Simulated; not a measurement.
# In₃Pd₂ seen along its three axes

In₃Pd₂, trigonal, space group P3̄m1 (No. 164); a = 4.527 Å and c = 5.525 Å. The picture shows the structure after relaxing cell and atoms with PBEsol.

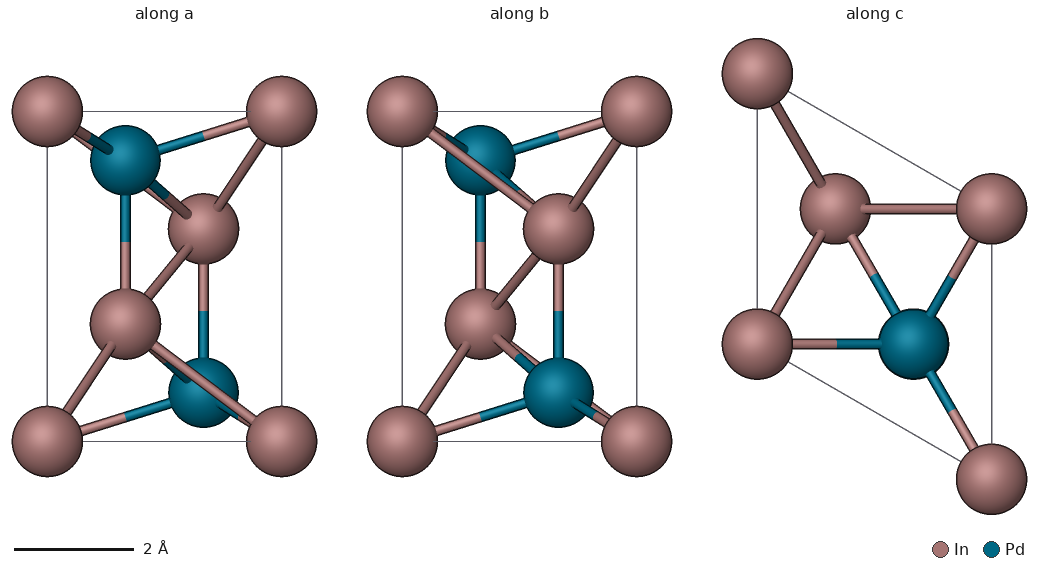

Down c the outline of the cell is a rhombus with angles of 60° and 120°, 4.53 Å on a side. The other two views show the cell's height c = 5.52 Å.

Atoms that lie behind one another merge in such a view: the 12 balls drawn show at 8 places down a, 8 places down b and 6 places down c.

The run says nothing on whether this crystal structure is the stable one.

The run (cell relaxation, PBEsol, In3Pd2, 5 atoms, k-mesh 10×10×7, cutoff 420 eV) took 41 s on 1 thread of Intel Xeon 6975P-C (Granite Rapids), shared host.
